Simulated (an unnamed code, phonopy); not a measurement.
# EuO (Fm-3m): thermal expansion under pressure, part 3 of 4

How does compression alter the response of EuO to heat?

unnamed code; DFT PBE+U, scalar-relativistic, plane waves, PAW.

So far. Step 2 (A first coarse run): The start is under 1.9 GPa at this level and looks like an insulator or semiconductor on this mesh. Step 4 (Tight relaxation): The residual pressure is 0.0040 GPa, small enough for phonons.

## 7. The quasi-harmonic study

Thermal expansion follows from how the free energy of the vibrations (and of the electrons in a metal) changes with strain, so the program makes strained cells, their phonons and a fit in one run.

File input.yaml:

```yaml
crystal:
  lattice:
    - [0.0, 2.5709050694, 2.5709050694]
    - [2.5709050694, 0.0, 2.5709050694]
    - [2.5709050694, 2.5709050694, 0.0]
  atoms:
    - { symbol: Eu, position: [0.0, 0.0, 0.0], spin: -7.44 }
    - { symbol: O, position: [0.5, 0.5, 0.5] }
kpoints:
  mp_grid: { grid: [12, 12, 12] }
hamiltonian:
  xc: pbe
  hubbard:
    sites: [{ species: Eu, l: f, u_eff: 6.0 }]
    projectors: ortho-atomic
scf:
  occupations: { method: gaussian, width: 0.01 }
  lower_state_search: "off"
  convergence: { dr2_threshold: 1.0e-10 }
output:
  eigenvalues: true
  populations: true
magnetization:
  spin_polarized: true
phonons:
  method: dfpt
  qmesh: [4, 4, 4]
  temperatures: { t_max: 1200.0, t_step: 50 }
  thermal_expansion: { pressure: 2.0 }
```

Command:

```
$ dft run input.yaml --threads 8 --pin off --max-ram 16384MiB --backend cpu --events-out ev --progress --plain --runs-dir out
```

Numbers of over 12 decimals in the logs are rounded to 6 here.

Output:

```text
[...]
Crystal: 2 atoms, lattice volume = 33.985 Å³
Basis set: ecut = 487.2 eV, 869 PW (Γ), exchange–correlation on 54×54×54 points (8 copies of the dense FFT grid, shifted against one another)
Bands: 20, of which v1, the nominal top of the filled ones, is band 12 counted from 1 (11 counted from 0)
Symmetry: 48 space group operations
[...]
k-points: 72 of 1728
[...]
Starting moments: Σ|m| = 7.44 μB on 1 of 2 sites
[...]
SCF iter   1: F=—  HF=-9335.681981 eV  |F-HF|=—  |Δ(HF+E_count)|=         —  Δρ=3.40e-1 (↑2.63e-1 ↓3.40e-1)  dr2=7.29e0  dr2_m=2.71e1  M=-7.000 μB ∫|m|=7.217 μB  β_m=1.00  ethr=3.10e-3  ⟨swp⟩=5.9  Hψ=11811  notcnv=0
[...]
SCF iter  15: F=-9336.533736 eV  HF=-9336.533736 eV  |F-HF|=0.00e0  |Δ(HF+E_count)|=    0.00e0  Δρ=4.88e-8 (↑1.10e-8 ↓4.88e-8)  dr2=8.84e-13  dr2_m=1.31e-13  M=-7.000 μB ∫|m|=7.192 μB  ethr=1.00e-12  ⟨swp⟩=4.5  Hψ=11227  notcnv=0
SCF 1 converged in 15 iterations: F = -9336.533736 eV  dr2 = 8.84e-13
[...]
relax step   1: F+E_penalty+E_count = -9336.53373583 eV  Δ(F+E_penalty+E_count) = +0.000e0 eV  max|allowed force component| = 1.673e-29 eV/Å  Δτ_max = 0.0000 Å  (15 SCF iters, accepted)
SCF converged after 15 iterations
Magnetization: -7.0000 μB (8.0000 up, 15.0000 down)
Absolute magnetization: 7.1916 μB (∫|ρ↑−ρ↓|, with the PAW one-centre terms)
[...]
Per-site moments (μB) at R_I (Å): [(-6.762076, 1.060498), (0.083533, 1.060498)]
Free energy (F): -9336.533736 eV
[...]
Internal energy: -9336.533736 eV  (E = F + TS)
E sigma→0 (E₀):  -9336.533736 eV
Fermi energy:    12.900847 eV
[...]
--- Stress (GPa, compression-positive) ---
        1.993006       0.000000       0.000000
        0.000000       1.993006      -0.000000
        0.000000      -0.000000       1.993006
  P = ⅓ Tr σ = 1.9930 GPa (19.930 kbar)
--- Band table (eV; the first three rows and the last of 144) ---
  k-point 0 ↑: bands = [... 8 lower, 14.7518, 16.9414, 16.9414, 16.9414, 19.3167, 19.3167, 21.0066, 22.7470, ... 4 higher]
  k-point 1 ↑: bands = [... 8 lower, 15.0949, 16.8371, 17.0821, 17.0821, 19.5109, 19.5109, 21.2583, 22.7308, ... 4 higher]
  k-point 2 ↑: bands = [... 8 lower, 15.9543, 16.6967, 17.4884, 17.4884, 20.0413, 20.0413, 21.7653, 22.6847, ... 4 higher]
  k-point 71 ↓: bands = [... 8 lower, 11.8485, 11.8485, 11.9541, 11.9541, 12.0150, 12.0382, 12.1275, 16.1300, ... 4 higher]
Occupation matrices written to <dir>
── thermal expansion: 3 new cells, 3 in all ──
thermal expansion: relaxation of cell 2
thermal expansion: relaxation of cell 3
── thermal expansion: 2 new cells, 5 in all ──
thermal expansion: relaxation of cell 4
thermal expansion: electrons of cell 4
thermal expansion: phonons of cell 4
thermal expansion: relaxation of cell 5
thermal expansion: electrons of cell 1
thermal expansion: electrons of cell 2
thermal expansion: electrons of cell 3
thermal expansion: electrons of cell 5
thermal expansion: phonons of cell 5
── thermal expansion: 7 new cells, 12 in all ──
thermal expansion: relaxation of cell 6
thermal expansion: relaxation of cell 7
thermal expansion: relaxation of cell 8
thermal expansion: relaxation of cell 9
thermal expansion: relaxation of cell 10
thermal expansion: relaxation of cell 11
thermal expansion: relaxation of cell 12
thermal expansion: electrons of cell 6
thermal expansion: electrons of cell 7
thermal expansion: electrons of cell 8
thermal expansion: electrons of cell 9
thermal expansion: electrons of cell 10
thermal expansion: electrons of cell 11
thermal expansion: electrons of cell 12
thermal expansion: phonons of cell 6
thermal expansion: phonons of cell 7
thermal expansion: phonons of cell 8
thermal expansion: phonons of cell 9
--- Relaxed structure (1 steps of the walk, 1 accepted, 0 SCFs on fresh bases) ---
  F+E_penalty+E_count = -9336.53373583 eV   max|allowed force component| = 1.673e-29 eV/Å
  atoms:
    - { symbol: Eu, position: [0.0, 0.0, 0.0] }
    - { symbol: O, position: [0.5, 0.5, 0.5] }
--- Thermal expansion: 12 cells in 3 rounds, 2 GPa ---
  no lower state was looked for at cell 4: scf.lower_state_search: off
  without vibrations: a 3.63570, b 3.63570, c 3.63570 Å, V 33.9820 Å³, B 94.65 GPa
  at 0 K: a 3.64267, b 3.64267, c 3.64267 Å, V 34.1779 Å³, B 92.74 GPa
  zero-point expansion: a +0.192, b +0.192, c +0.192, V +0.576 %
      T/K        a/Å        b/Å        c/Å       V/Å³ | expansion of a, b, c, V (1e-6/K)   | that of V in the mean from 25 °C | C_P, C_V (J/mol K of the cell) | B_T, B_S (GPa)
     0.00    3.64267    3.64267    3.64267    34.1779 |    0.00    0.00    0.00    0.00 |   29.23 |     0.000     0.000 |    92.74    92.74
   150.00    3.64603    3.64603    3.64603    34.2725 |   11.51   11.51   11.51   34.53 |   40.29 |    37.659    37.326 |    90.44    91.24
   298.15    3.65331    3.65331    3.65331    34.4783 |   14.82   14.82   14.82   44.45 |       - |    46.994    45.935 |    86.57    88.56
   400.00    3.65906    3.65906    3.65906    34.6412 |   15.99   15.99   15.99   47.98 |   46.40 |    49.249    47.641 |    83.72    86.55
   550.00    3.66826    3.66826    3.66826    34.9033 |   17.51   17.51   17.51   52.52 |   48.95 |    51.247    48.721 |    79.23    83.34
   700.00    3.67835    3.67835    3.67835    35.1922 |   19.17   19.17   19.17   57.51 |   51.52 |    52.869    49.225 |    74.26    79.76
   850.00    3.68950    3.68950    3.68950    35.5131 |   21.28   21.28   21.28   63.84 |   54.39 |    54.607    49.524 |    68.59    75.63
  1000.00    3.70207    3.70207    3.70207    35.8772 |   24.25   24.25   24.25   72.75 |   57.81 |    56.822    49.743 |    61.91    70.72
  1150.00    3.71676    3.71676    3.71676    36.3061 |   28.99   28.99   28.99   86.98 |   62.23 |    60.132    49.929 |    53.64    64.60
  1200.00    3.72237    3.72237    3.72237    36.4705 |   31.33   31.33   31.33   94.00 |   64.07 |    61.713    49.987 |    50.35    62.17
  the static fit leaves 0.005 meV an atom of the energies and, of the stresses, 0.001 GPa of each cell's largest along a strain (root mean squares over the cells), whose Pulay part it has at -0.076 GPa
  vibrations' free energy: its fit leaves 0.0004 meV an atom at the most
  the electrons' free energy at temperature is in it; its fit leaves 0.0104 meV an atom at the most
  free energies summed between the sampled wave vectors
  estimated error of the fitted expansion in any direction: up to 0.282e-6/K, at 1200 K (an estimate, not a bound: it was exceeded on models of known expansion)
  by sums over the sampled wave vectors an expansion of the volume parts by up to 3.32e-6/K
  by a static energy of one degree less an expansion of the volume parts by up to 0.11e-6/K
  the FFT grids of the static calculations differ: 27 × 27 × 27, 30 × 30 × 30
  band gaps on the cells' k-points are 0.028 to 0.715 eV
--- Löwdin populations: 2 sites ---
  site symbol       q [e]    m [muB]
     0     Eu     16.3312    -7.0934
     1      O      6.6173     0.1031
  spilling = 0.002238 (of n_electrons = 23.000000)
```

Wall time 31 min (8 threads of Arm Neoverse V2, shared host); peak memory 5.8 GiB; 3.4 h of CPU time.

Numbers from this step:

| Item | Value |
| --- | --- |
| site moments | -6.762, 0.08353 μB |
| pressure | 1.993 GPa |
| gap on the k-mesh | 0.1911 eV |
| gap by spin | 3.401, 0.1911 eV |
| volume expansion coefficient at 298 K | 44.45 1e-6/K |
| C_P at 298 K | 23.50 J/mol-atom/K |
| entropy at 298 K | 32.45 J/mol-atom/K |
| isothermal bulk modulus at 298 K | 86.57 GPa |
| Grüneisen parameter at 298 K | 1.739 |
| volume at 298 K | 17.24 Å³/atom |
| principal linear expansion coefficients at 298 K | 14.82, 14.82, 14.82 1e-6/K |

Strained cells of the study; zero-point energy where phonons were solved; the pressures are stresses at a fixed cutoff and can carry an offset from the finite basis. Expansion cells, by row:

| cell | \|a\| (Å) | \|b\| (Å) | \|c\| (Å) | V (Å³/atom) | E - E_lowest (meV/atom) | pressure, compression positive (GPa) | gap (eV) | zero-point energy (meV/atom) |
| --- | --- | --- | --- | --- | --- | --- | --- | --- |
| 1 | 3.636 | 3.636 | 3.636 | 16.99 | 2.293 | 1.916 | 0.1911 | - |
| 2 | 3.665 | 3.665 | 3.665 | 17.4 | 0 | -0.235 | 0.319 | - |
| 3 | 3.607 | 3.607 | 3.607 | 16.59 | 10.21 | 4.291 | 0.06046 | - |
| 4 | 3.636 | 3.636 | 3.636 | 16.99 | 2.264 | 1.903 | 0.1918 | 35.63 |
| 5 | 3.654 | 3.654 | 3.654 | 17.25 | 0.205 | 0.532 | 0.2722 | 34.78 |
| 6 | 3.674 | 3.674 | 3.674 | 17.53 | 0.376 | -0.852 | 0.3576 | 33.85 |
| 7 | 3.693 | 3.693 | 3.693 | 17.81 | 2.795 | -2.096 | 0.4386 | 32.94 |
| 8 | 3.712 | 3.712 | 3.712 | 18.09 | 7.343 | -3.257 | 0.5183 | 32.04 |
| 9 | 3.731 | 3.731 | 3.731 | 18.37 | 13.96 | -4.339 | 0.5968 | 31.12 |
| 10 | 3.6 | 3.6 | 3.6 | 16.49 | 13.05 | 4.911 | 0.02785 | - |
| 11 | 3.618 | 3.618 | 3.618 | 16.74 | 6.522 | 3.362 | 0.1104 | - |
| 12 | 3.761 | 3.761 | 3.761 | 18.81 | 27.97 | -5.858 | 0.7148 | - |

Quasi-harmonic; a, b, c are the run's own cell vectors. Expansion, by row:

| T (K) | a (Å) | b (Å) | c (Å) | alpha (deg) | beta (deg) | gamma (deg) | cell volume (Å³/cell) | alpha_a (1e-6/K) | alpha_b (1e-6/K) | alpha_c (1e-6/K) | alpha_V (1e-6/K) | C_P (J/mol-atom/K) | C_V (J/mol-atom/K) | S (J/mol-atom/K) | B_T (GPa) | B_S (GPa) | Grueneisen | extrapolation | fit error (1e-6/K) |
| --- | --- | --- | --- | --- | --- | --- | --- | --- | --- | --- | --- | --- | --- | --- | --- | --- | --- | --- | --- |
| 0 | 3.643 | 3.643 | 3.643 | 60 | 60 | 60 | 34.18 | 0 | 0 | 0 | 0 | 0 | 0 | 0 | 92.74 | 92.74 | - | 0 | 0 |
| 50 | 3.643 | 3.643 | 3.643 | 60 | 60 | 60 | 34.19 | 4.19 | 4.19 | 4.19 | 12.57 | 7.051 | 7.043 | 3.548 | 92.49 | 92.59 | 1.699 | 0 | 0 |
| 100 | 3.644 | 3.644 | 3.644 | 60 | 60 | 60 | 34.22 | 8.79 | 8.79 | 8.79 | 26.37 | 14.51 | 14.44 | 10.92 | 91.6 | 92.02 | 1.724 | 0 | 0 |
| 150 | 3.646 | 3.646 | 3.646 | 60 | 60 | 60 | 34.27 | 11.51 | 11.51 | 11.51 | 34.53 | 18.83 | 18.66 | 17.71 | 90.44 | 91.24 | 1.727 | 0 | 0.01 |
| 200 | 3.648 | 3.648 | 3.648 | 60 | 60 | 60 | 34.34 | 13.08 | 13.08 | 13.08 | 39.24 | 21.22 | 20.94 | 23.49 | 89.17 | 90.38 | 1.728 | 0 | 0.01 |
| 250 | 3.651 | 3.651 | 3.651 | 60 | 60 | 60 | 34.41 | 14.1 | 14.1 | 14.1 | 42.29 | 22.62 | 22.22 | 28.39 | 87.86 | 89.47 | 1.732 | 0 | 0.01 |
| 298.1 | 3.653 | 3.653 | 3.653 | 60 | 60 | 60 | 34.48 | 14.82 | 14.82 | 14.82 | 44.45 | 23.5 | 22.97 | 32.45 | 86.57 | 88.56 | 1.739 | 0 | 0.01 |
| 300 | 3.653 | 3.653 | 3.653 | 60 | 60 | 60 | 34.48 | 14.84 | 14.84 | 14.84 | 44.52 | 23.52 | 22.99 | 32.6 | 86.52 | 88.53 | 1.74 | 0 | 0.01 |
| 350 | 3.656 | 3.656 | 3.656 | 60 | 60 | 60 | 34.56 | 15.45 | 15.45 | 15.45 | 46.35 | 24.15 | 23.49 | 36.27 | 85.14 | 87.55 | 1.749 | 0 | 0.01 |
| 400 | 3.659 | 3.659 | 3.659 | 60 | 60 | 60 | 34.64 | 15.99 | 15.99 | 15.99 | 47.98 | 24.62 | 23.82 | 39.53 | 83.72 | 86.55 | 1.759 | 0 | 0.01 |
| 450 | 3.662 | 3.662 | 3.662 | 60 | 60 | 60 | 34.73 | 16.5 | 16.5 | 16.5 | 49.5 | 25 | 24.06 | 42.45 | 82.27 | 85.51 | 1.77 | 0 | 0.01 |
| 500 | 3.665 | 3.665 | 3.665 | 60 | 60 | 60 | 34.81 | 17 | 17 | 17 | 51 | 25.33 | 24.23 | 45.1 | 80.77 | 84.45 | 1.782 | 0 | 0.01 |
| 550 | 3.668 | 3.668 | 3.668 | 60 | 60 | 60 | 34.9 | 17.51 | 17.51 | 17.51 | 52.52 | 25.62 | 24.36 | 47.53 | 79.23 | 83.34 | 1.795 | 0 | 0.02 |
| 600 | 3.672 | 3.672 | 3.672 | 60 | 60 | 60 | 35 | 18.03 | 18.03 | 18.03 | 54.09 | 25.9 | 24.46 | 49.77 | 77.64 | 82.19 | 1.809 | 0 | 0.02 |
| 650 | 3.675 | 3.675 | 3.675 | 60 | 60 | 60 | 35.09 | 18.58 | 18.58 | 18.58 | 55.74 | 26.17 | 24.55 | 51.86 | 75.98 | 81 | 1.823 | 0 | 0.02 |
| 700 | 3.678 | 3.678 | 3.678 | 60 | 60 | 60 | 35.19 | 19.17 | 19.17 | 19.17 | 57.51 | 26.43 | 24.61 | 53.81 | 74.26 | 79.76 | 1.839 | 0 | 0.02 |
| 750 | 3.682 | 3.682 | 3.682 | 60 | 60 | 60 | 35.3 | 19.81 | 19.81 | 19.81 | 59.43 | 26.71 | 24.67 | 55.64 | 72.46 | 78.45 | 1.855 | 0 | 0.02 |
| 800 | 3.686 | 3.686 | 3.686 | 60 | 60 | 60 | 35.4 | 20.51 | 20.51 | 20.51 | 61.52 | 27 | 24.72 | 57.37 | 70.58 | 77.08 | 1.872 | 0 | 0.02 |
| 850 | 3.689 | 3.689 | 3.689 | 60 | 60 | 60 | 35.51 | 21.28 | 21.28 | 21.28 | 63.84 | 27.3 | 24.76 | 59.02 | 68.59 | 75.63 | 1.891 | 0 | 0.03 |
| 900 | 3.694 | 3.694 | 3.694 | 60 | 60 | 60 | 35.63 | 22.15 | 22.15 | 22.15 | 66.44 | 27.64 | 24.8 | 60.59 | 66.5 | 74.1 | 1.911 | 0 | 0.04 |
| 950 | 3.698 | 3.698 | 3.698 | 60 | 60 | 60 | 35.75 | 23.13 | 23.13 | 23.13 | 69.38 | 28 | 24.84 | 62.09 | 64.28 | 72.47 | 1.933 | 0 | 0.05 |
| 1000 | 3.702 | 3.702 | 3.702 | 60 | 60 | 60 | 35.88 | 24.25 | 24.25 | 24.25 | 72.75 | 28.41 | 24.87 | 63.54 | 61.91 | 70.72 | 1.956 | 0 | 0.06 |
| 1050 | 3.707 | 3.707 | 3.707 | 60 | 60 | 60 | 36.01 | 25.56 | 25.56 | 25.56 | 76.68 | 28.88 | 24.9 | 64.94 | 59.37 | 68.84 | 1.982 | 0 | 0.07 |
| 1100 | 3.712 | 3.712 | 3.712 | 60 | 60 | 60 | 36.15 | 27.11 | 27.11 | 27.11 | 81.34 | 29.42 | 24.93 | 66.29 | 56.62 | 66.81 | 2.011 | 0 | 0.06 |
| 1150 | 3.717 | 3.717 | 3.717 | 60 | 60 | 60 | 36.31 | 28.99 | 28.99 | 28.99 | 86.98 | 30.07 | 24.96 | 67.61 | 53.64 | 64.6 | 2.043 | 0 | 0.09 |
| 1200 | 3.722 | 3.722 | 3.722 | 60 | 60 | 60 | 36.47 | 31.33 | 31.33 | 31.33 | 94 | 30.86 | 24.99 | 68.91 | 50.35 | 62.17 | 2.08 | 0 | 0.28 |

The expansion coefficient by temperature; values in 1e-6/K:

| temperature (K) | volume | principal 1 |
| --- | --- | --- |
| 0 | 0 | 0 |
| 100 | 26.4 | 8.79 |
| 200 | 39.2 | 13.1 |
| 298 | 44.5 | 14.8 |
| 350 | 46.4 | 15.4 |
| 450 | 49.5 | 16.5 |
| 550 | 52.5 | 17.5 |
| 600 | 54.1 | 18.0 |
| 700 | 57.5 | 19.2 |
| 800 | 61.5 | 20.5 |
| 900 | 66.4 | 22.1 |
| 1000 | 72.8 | 24.2 |
| 1100 | 81.3 | 27.1 |
| 1200 | 94 | 31.3 |

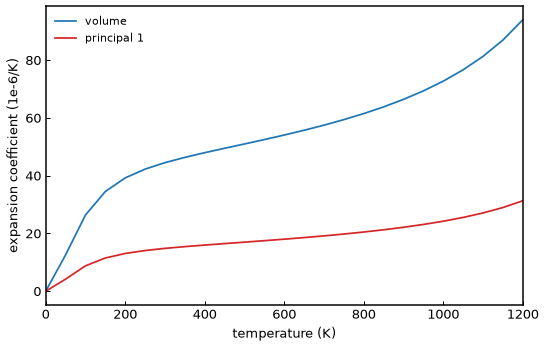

Expansion coefficient, plotted against temperature.

At 298 K the volume expansion is 44.5 × 10⁻⁶/K and B_T is 86.6 GPa. The program raised the cutoff to 487.2 eV by itself: with no cutoff typed, the study takes about 1.16 times the default for its relaxations and scales it with the volume for the phonons.

## 8. Quasi-harmonic fit by phonopy

This step: DFT PBE+U, scalar-relativistic, plane waves, PAW (phonopy 4.10.0).

Numbers from this step:

```yaml
volume_expansion_coefficient_at_300_k: 44.29 1e-6/K
isothermal_bulk_modulus_at_300_k: 86.84 GPa
c_p_at_300_k: 23.59 J/mol-atom/K
grueneisen_parameter_at_300_k: 1.737
```

Energy (each curve on its own zero) against volume; values in meV/atom:

| volume (Å³/atom) | static | F at 0 K | F at 300 K | F at 1200 K |
| --- | --- | --- | --- | --- |
| 16.995 | 2.06 | 4.3 | 7.91 | 23.9 |
| 17.251 | 0 | 1.38 | 3.74 | 14.0 |
| 17.532 | 0.17 | 0.62 | 1.52 | 5.32 |
| 17.806 | 2.59 | 2.14 | 1.53 | -1.3 |
| 18.085 | 7.14 | 5.78 | 3.54 | -6.33 |
| 18.369 | 13.8 | 11.5 | 7.47 | -9.91 |

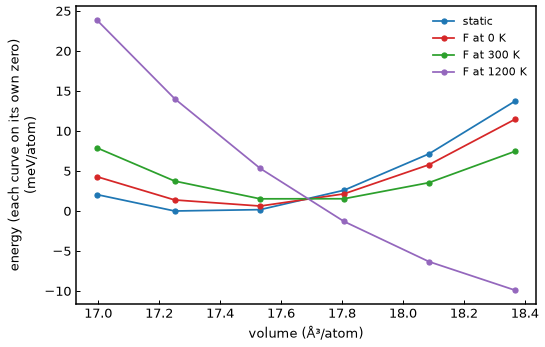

Energy (each curve on its own zero) against volume.

At 2 GPa: the fit is of F + PV, and the F(V) shown holds no PV. Qha vinet, by row:

| T (K) | fitted volume (Å³/atom) | alpha_V (1e-6/K) | B_T (GPa) | C_P (J/mol-atom/K) | Grueneisen |
| --- | --- | --- | --- | --- | --- |
| 100 | 17.11 | 25.38 | 91.89 | 14.35 | 1.664 |
| 150 | 17.14 | 33.88 | 90.77 | 18.84 | 1.7 |
| 200 | 17.17 | 38.84 | 89.53 | 21.29 | 1.717 |
| 250 | 17.2 | 42 | 88.21 | 22.7 | 1.728 |
| 300 | 17.24 | 44.29 | 86.84 | 23.59 | 1.737 |
| 350 | 17.28 | 46.16 | 85.41 | 24.21 | 1.747 |
| 400 | 17.32 | 47.83 | 83.93 | 24.67 | 1.758 |
| 450 | 17.36 | 49.4 | 82.4 | 25.04 | 1.77 |
| 500 | 17.41 | 50.97 | 80.82 | 25.36 | 1.783 |
| 550 | 17.45 | 52.56 | 79.18 | 25.65 | 1.796 |
| 600 | 17.5 | 54.21 | 77.49 | 25.93 | 1.811 |
| 650 | 17.55 | 55.96 | 75.75 | 26.2 | 1.827 |
| 700 | 17.6 | 57.82 | 73.95 | 26.46 | 1.843 |
| 750 | 17.65 | 59.83 | 72.1 | 26.74 | 1.861 |
| 800 | 17.7 | 62 | 70.18 | 27.03 | 1.88 |
| 850 | 17.76 | 64.36 | 68.21 | 27.34 | 1.901 |
| 900 | 17.82 | 66.96 | 66.18 | 27.67 | 1.922 |
| 950 | 17.88 | 69.83 | 64.07 | 28.04 | 1.946 |
| 1000 | 17.94 | 73.01 | 61.9 | 28.44 | 1.971 |
| 1050 | 18.01 | 76.56 | 59.66 | 28.89 | 1.998 |
| 1100 | 18.08 | 80.56 | 57.34 | 29.39 | 2.027 |
| 1150 | 18.15 | 85.09 | 54.95 | 29.96 | 2.059 |

Table of volume expansion coefficient by temperature; values in 1e-6/K:

| temperature (K) | phonopy-qha, Vinet | unnamed code's own study |
| --- | --- | --- |
| 100 | 25.4 | 26.4 |
| 150 | 33.9 | 34.5 |
| 200 | 38.8 | 39.2 |
| 250 | 42 | 42.3 |
| 300 | 44.3 | 44.5 |
| 350 | 46.2 | 46.4 |
| 400 | 47.8 | 48.0 |
| 450 | 49.4 | 49.5 |
| 500 | 51.0 | 51 |
| 550 | 52.6 | 52.5 |
| 600 | 54.2 | 54.1 |
| 650 | 56.0 | 55.7 |
| 700 | 57.8 | 57.5 |
| 750 | 59.8 | 59.4 |
| 800 | 62 | 61.5 |
| 850 | 64.4 | 63.8 |
| 900 | 67.0 | 66.4 |
| 950 | 69.8 | 69.4 |
| 1000 | 73.0 | 72.8 |
| 1050 | 76.6 | 76.7 |
| 1100 | 80.6 | 81.3 |
| 1150 | 85.1 | 87.0 |

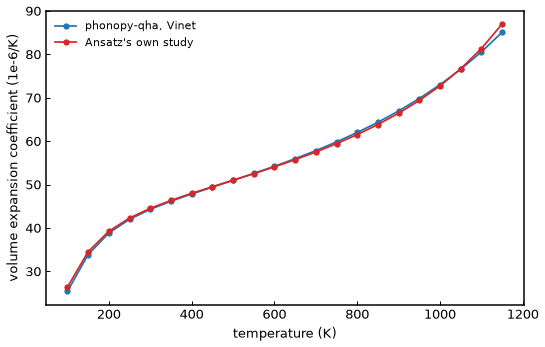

Volume expansion coefficient, plotted against temperature.

The fit gives a volume expansion of 44.3 × 10⁻⁶/K at 300 K, against 44.5 at 298 K from the study itself, whose static fit uses more cells.

## 9. Relaxation under pressure, pressure 10 GPa

The study at pressure needs a start near its own equilibrium, so the cell is first relaxed to that pressure.

This step: DFT PBE+U, scalar-relativistic, plane waves, PAW (unnamed code).

input.yaml, the sections that differ from step 7:

```yaml
crystal:
  lattice:
    - [0.0, 2.5898715562, 2.5898715562]
    - [2.5898715562, 0.0, 2.5898715562]
    - [2.5898715562, 2.5898715562, 0.0]
  atoms:
    - { symbol: Eu, position: [0.0, 0.0, 0.0], spin: -7.45 }
    - { symbol: O, position: [0.5, 0.5, 0.5] }
scf:
  occupations: { method: gaussian, width: 0.01 }
  lower_state_search: "off"
output:
  forces: true
  stress: true
  eigenvalues: true
  populations: true
relax:
  adjacent_minimum: "off"
  f_tol: 0.001
  max_steps: 60
  cell: { stress_tol: 0.05, p_target: 10.0 }
# kpoints, hamiltonian, magnetization: as in step 7
# phonons: removed
```

Output:

```text
[...]
Crystal: 2 atoms, lattice volume = 34.743 Å³
Basis set: ecut = 420 eV, 645 PW (Γ), exchange–correlation on 50×50×50 points (8 copies of the dense FFT grid, shifted against one another)
Bands: 20, of which v1, the nominal top of the filled ones, is band 12 counted from 1 (11 counted from 0)
Symmetry: 48 space group operations
[...]
cell:  # Å, volume = 31.5821 Å³
    - [0, 2.508826, 2.508826]
    - [2.508826, 0, 2.508826]
    - [2.508826, 2.508826, 0]
  atoms:
    - { symbol: Eu, position: [0, 0, 0] }
    - { symbol: O, position: [0.5, 0.5, 0.5] }
--- Löwdin populations: 2 sites ---
  site symbol       q [e]    m [muB]
     0     Eu     16.3784    -7.0998
     1      O      6.5741     0.1101
  spilling = 0.002066 (of n_electrons = 23.000000)
[key lines of the parts left out:]
SCF converged after 6 iterations
Magnetization: -7.0000 μB (8.0000 up, 15.0000 down)
Free energy (F): -9336.436814 eV
Fermi energy:    14.107026 eV
P = ⅓ Tr σ = 9.9917 GPa (99.917 kbar)
```

Wall time 6.8 s (8 threads); peak memory 0.45 GiB; 44 s of CPU time.

Relaxation path:

| step | energy less that of the first step (eV) | largest force component (eV/Å) | pressure (GPa) | volume (Å³) |
| --- | --- | --- | --- | --- |
| 1 | 0.0000 | 0.0000 | 0.00 | 34.74 |
| 2 | 0.2242 | 0.0000 | 17.96 | 29.91 |
| 3 | 0.0673 | 0.0000 | 9.13 | 31.87 |
| 4 | 0.0789 | 0.0000 | 9.94 | 31.67 |
| 5 | 0.0798 | 0.0000 | 10.00 | 31.65 |
| 6* | 0.0868 | 0.0000 | 9.72 | 31.65 |
| 7 | 0.0908 | 0.0000 | 10.00 | 31.58 |
| 8* | 0.0910 | 0.0000 | 9.99 | 31.58 |

Relaxation steps marked * repeat the geometry before them on a plane-wave basis chosen anew for their cell, so energy and pressure can jump there.

The run keeps the 48 symmetry operations that it works with, so distortions that break them were not tested.

| conventional cell, symmetrised | before | after | change |
| --- | --- | --- | --- |
| a (Å) | 5.180 | 5.018 | -3.1 % |
| b (Å) | 5.180 | 5.018 | -3.1 % |
| c (Å) | 5.180 | 5.018 | -3.1 % |
| volume (Å³/atom) | 17.37 | 15.79 | -9.1 % |

The relaxed structure:

```xyz
2
Lattice="0.0000 2.5088 2.5088 2.5088 0.0000 2.5088 2.5088 2.5088 0.0000" Properties=species:S:1:pos:R:3 pbc="T T T"
Eu    0.0000    0.0000    0.0000
O     2.5088    2.5088    2.5088
```

Numbers from this step:

| Item | Value |
| --- | --- |
| absolute magnetization | 7.203 μB |
| site moments | -6.721, 0.08779 μB |
| pressure | 9.992 GPa |
| volume per atom | 15.79 Å³/atom |
| gap on the k-mesh | 0 eV |

The cell shrank by 9.1 % in volume.

(Part 3 of 4 ends here.)

[Logs are printed without paths, hosts, clocks, repeated set-up lines and the standing remarks that a program may print on its own settings, such as how far it seeks lower states.]

[Hosts, paths, dates, database ids (printed as entryN), source tags and the programs' standing remarks are cut or masked in the printed files.]

[A step with changed settings may run another functional than the one named; its input shows which.]
